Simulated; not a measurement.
**CH3BFNa: single-point calculation**

- system: CH3BFNa, SMILES C[B](F)[Na]
- method: RKS r2SCAN-D4/def2-TZVPP

The geometry is a minimum found at another level. The geometry comes from this level: PBE0-D4/def2-TZVP.

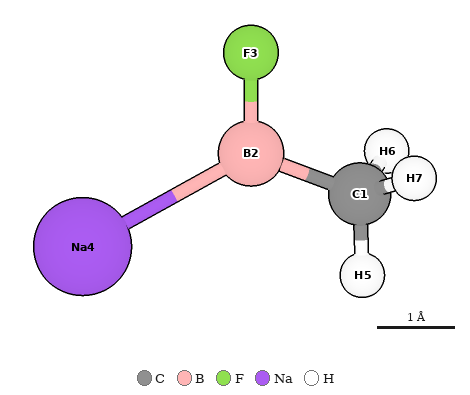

Figure 1. The structure (ball-and-stick view, seen at a tilt; atoms are numbered from 1 in the order of the input). Sticks mark near contacts. Bond lengths as drawn: B–C 1.58 Å, B–F 1.35 Å, B–Na 2.53 Å and C–H 1.09 to 1.10 Å.

Summary

```json
{"quantity": "outcome", "value": "converged"}
{"quantity": "total energy", "value": "−8894.3879 eV"}
{"quantity": "mean-field energy", "value": "−8894.3650 eV"}
{"quantity": "dispersion energy", "value": "−0.0229 eV"}
{"quantity": "SCF solution under orbital rotations", "value": "stable"}
{"quantity": "hardware", "value": "2 threads of Arm Neoverse V2, 23 GiB of memory available, shared host"}
{"quantity": "wall time", "value": "3.1 s (CPU time 5.8 s)"}
{"quantity": "peak memory", "value": "0.19 GiB"}
```

Input
```yaml
crystal:
  periodic: [false, false, false]
  atoms:
    - {symbol: C, position_ang: [0.116705, 0.812870, 0.022851]}
    - {symbol: B, position_ang: [0.005254, -0.759686, 0.088676]}
    - {symbol: F, position_ang: [0.876182, -1.306578, 0.959744]}
    - {symbol: Na, position_ang: [-1.515778, -2.352351, -1.165258]}
    - {symbol: H, position_ang: [-0.579158, 1.288322, -0.667842]}
    - {symbol: H, position_ang: [-0.044121, 1.229063, 1.027209]}
    - {symbol: H, position_ang: [1.140917, 1.088370, -0.265390]}
basis:
  gaussian: {orbitals: def2-TZVPP}
hamiltonian: {xc: r2scan, dispersion: d4}
```

Run as:
```bash
dft run in.yaml --threads 2 --pin off --events-out ev --progress --plain --max-ram 4352MiB
```

The program's output
```
Functional definition: r2SCAN
  name "r2SCAN"
  cite "Furness, Kaplan, Ning, Perdew & Sun, J. Phys. Chem. Lett. 11, 8208 (2020) doi:10.1021/acs.jpclett.0c02405"
  cite "Furness, Kaplan, Ning, Perdew & Sun, J. Phys. Chem. Lett. 11, 9248 (2020) doi:10.1021/acs.jpclett.0c03077"
  parent r2scan
  parameter k0 = 0.174
  parameter k1 = 0.065
  parameter a1 = 4.9479
  exchange = r2scan_x(k0 = k0, k1 = k1, a1 = a1)
  correlation = r2scan_c
959 factors; their error is unknown
mean field evaluation 1: about -8884.4781 eV, gradient 6.4e1 eV
mean field evaluation 2: about -8853.7553 eV, gradient 1.1e2 eV
mean field evaluation 4: about -8894.0961 eV, gradient 1.0e1 eV
mean field evaluation 8: about -8894.3775 eV, gradient 6.8e-2 eV
mean field evaluation 16: about -8894.3650 eV, gradient 4.7e-5 eV
mean field -8894.36497604 eV, -326.8618840524 hartree, gradient 4.7e-5 eV, S^2 0.000000; 0 other end points of the search recorded, 0 dependent functions left out
reference -8894.36499376 eV, -326.8618847035 hartree; 17, 17 occupied and 150, 150 virtual orbitals, 959 factors
Total energy: -8894.38788189 eV, -326.8627258269 hartree
```
